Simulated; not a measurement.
# Cu on the Al site in AlN: how the atoms around it move

Cu on the Al site in AlN, a crystal with space group P6₃mc: charge state +1, in a supercell of 72 atoms whose total spin moment was set to 3 μB. The atoms were relaxed with r²SCAN.

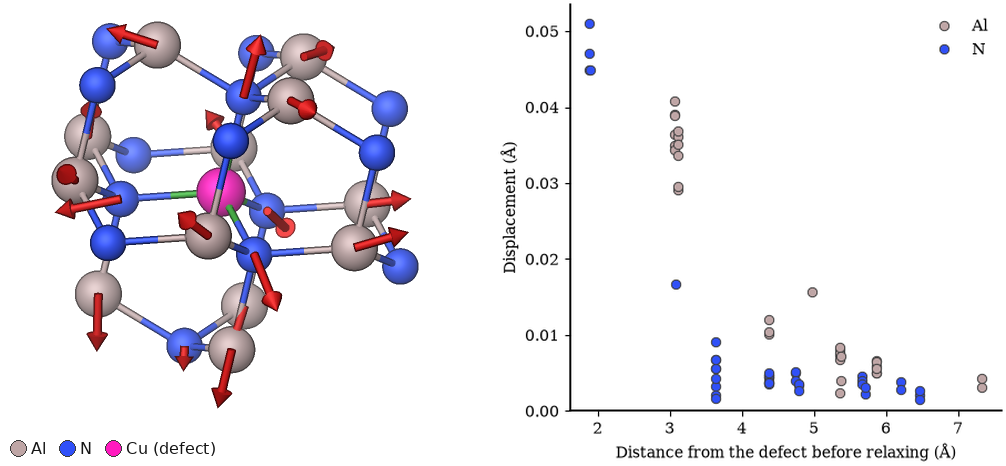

Left: the surroundings of the defect before relaxing, with arrows 29 times as long as the displacements. Right: how far each other atom moves.

The nearest neighbours of the Cu atom are four N. Their distance from it grows from 1.89 to 1.94 Å on average. The largest displacement of another atom is 0.05 Å; beyond 4.7 Å, half the shortest distance between a defect and its periodic image, no atom moves by more than 0.02 Å.

Cost of the run (relaxation of atoms, r2SCAN, spin-polarised, Al35CuN36, 72 atoms, charge +1, k-mesh 1×1×1, cutoff 500 eV): 1.9 min of wall time on 4 threads of Intel Xeon Platinum 8375C at 2.90GHz (Ice Lake), shared host.
